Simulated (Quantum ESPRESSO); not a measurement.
# Ag: phonon dispersion

Silver (Ag, space group Fm3̄m, No. 225), with a = 4.149 Å. The plot shows phonons computed with PBE in Quantum ESPRESSO from force constants that density-functional perturbation theory gave on 4 × 4 × 4 wavevectors (a plane-wave cutoff of 1116 eV and 16 × 16 × 16 k-points), at the computed lattice constants. The density of states beside it is slightly smoothed.

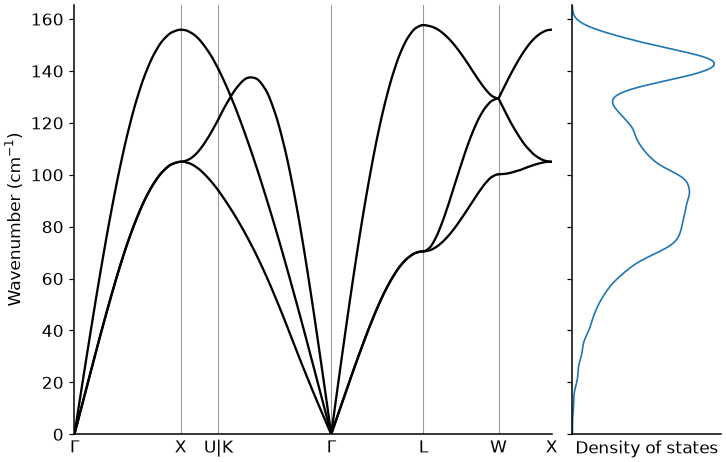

The top of the dispersion is 158 cm⁻¹, reached at L. Half of the modes lie below 99.0 cm⁻¹. The slopes of the acoustic branches next to Γ give speeds of sound towards X of 2.0 km/s for the two transverse waves and 3.3 km/s for the longitudinal one. Along Γ–X, for example, the two lowest branches coincide: they are the transverse acoustic pair, which reaches 105 cm⁻¹ at X.

| point | frequencies (cm⁻¹) |
| --- | --- |
| Γ | 0.0 (3×) |
| X | 105 (2×), 156 |
| U, K | 93.9, 121, 141 |
| L | 70.5 (2×), 158 |
| W | 100, 129 (2×) |

Measured cost of this study's runs, whether or not they are used above (PBE, Ag, 1 atom, k-mesh 16×16×16, cutoff 82 Ry, q-mesh 4×4×4), on shared hosts:

| program | run | hardware | wall time |
| --- | --- | --- | --- |
| Quantum ESPRESSO's ph.x | phonons by linear response | 4 MPI ranks of Arm Neoverse V1 | 67 min |
| Quantum ESPRESSO's matdyn.x | phonon dispersion | 1 thread of Arm Neoverse V1 | 0.47 s |

Each time is that of one step. Some steps read the files of earlier runs, which need not all be listed here.

[This study's Quantum ESPRESSO runs used version 7.5.]
